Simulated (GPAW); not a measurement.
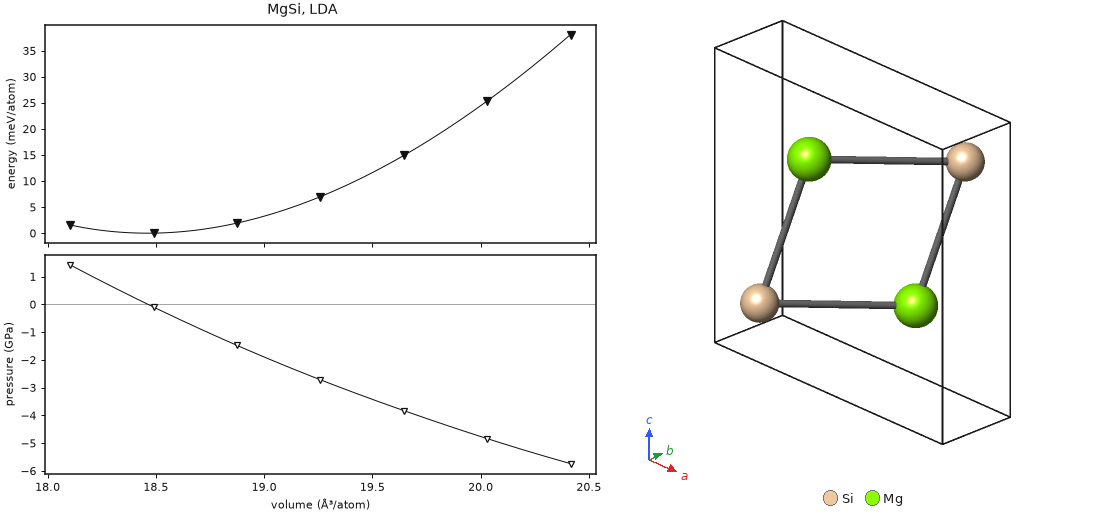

The plot gives the computed energy and pressure against volume for MgSi, space group P2_1/m (No. 11). The conventional cell is drawn beside the plot.

Starting cell:
```
CELL_PARAMETERS angstrom
4.44475 0.00000 0.00000
0.00000 3.61767 0.00000
-1.83150 0.00000 4.79113
ATOMIC_POSITIONS crystal
Si 0.87654 0.75000 0.84686
Si 0.12346 0.25000 0.15314
Mg 0.34058 0.25000 0.71652
Mg 0.65942 0.75000 0.28348
```

Method: PAW DFT in plane waves, on a grid or in atomic orbitals, no spin polarisation; energies at scaled volumes of the given cell, shape and fractions fixed, counted from the fit's minimum, third-order Birch-Murnaghan fit (GPAW 26.7.0). Level: LDA.

```tsv
setting	value
k mesh	4×5×4
occupations	Fermi–Dirac
smearing width	0.05 eV
potentials	GPAW PAW data sets (gpaw data 1.2.1)
wave cutoff	800 eV
program settings	basis pw
```

Give the fitted equation-of-state parameters.

A third-order Birch–Murnaghan fit gives V0 = 18.46 Å³/atom, B0 = 69.9 GPa and B′ = 4.0.

How does the pressure vary with volume?

It falls from 1.42 GPa at volume 18.10 Å³/atom to −5.74 GPa at 20.42 Å³/atom, and changes sign near 18.46 Å³/atom.

Note: shape and atomic fractions are frozen while scaling, which makes layered, chain and framework solids too stiff.

Run time: the LDA equation of state behind this (4 atoms in its input) took 6.9 min (wall time) on one thread of Arm Neoverse V2. The host was shared with other jobs.
